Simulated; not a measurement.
# O on the P site in BP: how the atoms around it move

O on the P site in BP, a crystal with space group F4̄3m: charge state +1, in a supercell of 54 atoms. The atoms were relaxed with r²SCAN.

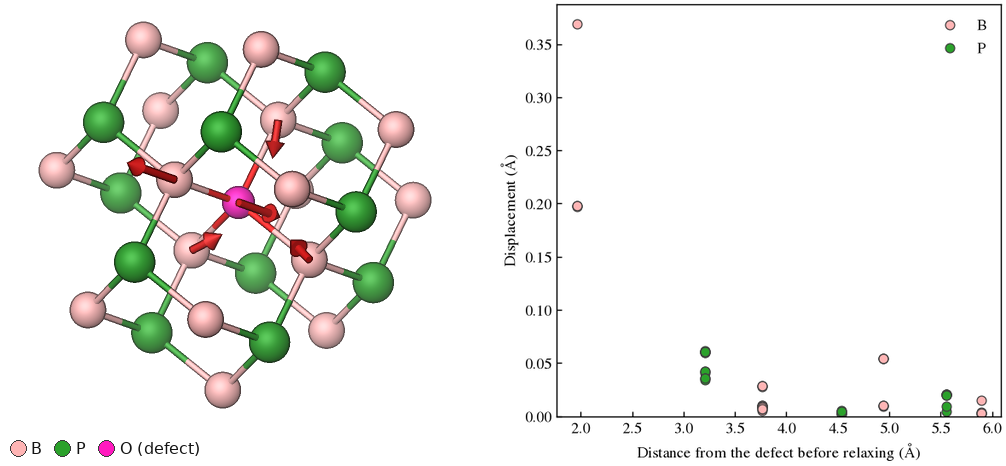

Left: the surroundings of the defect before relaxing, with arrows 4 times as long as the displacements. Right: how far each other atom moves.

The nearest neighbours of the O atom are four B. Some of them move toward it and others away: B from 1.96 Å to 1.69–2.65 Å. O itself leaves the site's centre by 0.32 Å. The largest displacement of another atom is 0.37 Å; beyond 4.8 Å, half the shortest distance between a defect and its periodic image, no atom moves by more than 0.06 Å.

The run (relaxation of atoms, r2SCAN, B27P26O, 54 atoms, charge +1, k-mesh 2×2×2, cutoff 500 eV) took 5.9 min on 4 threads of Arm Neoverse V1, shared host.
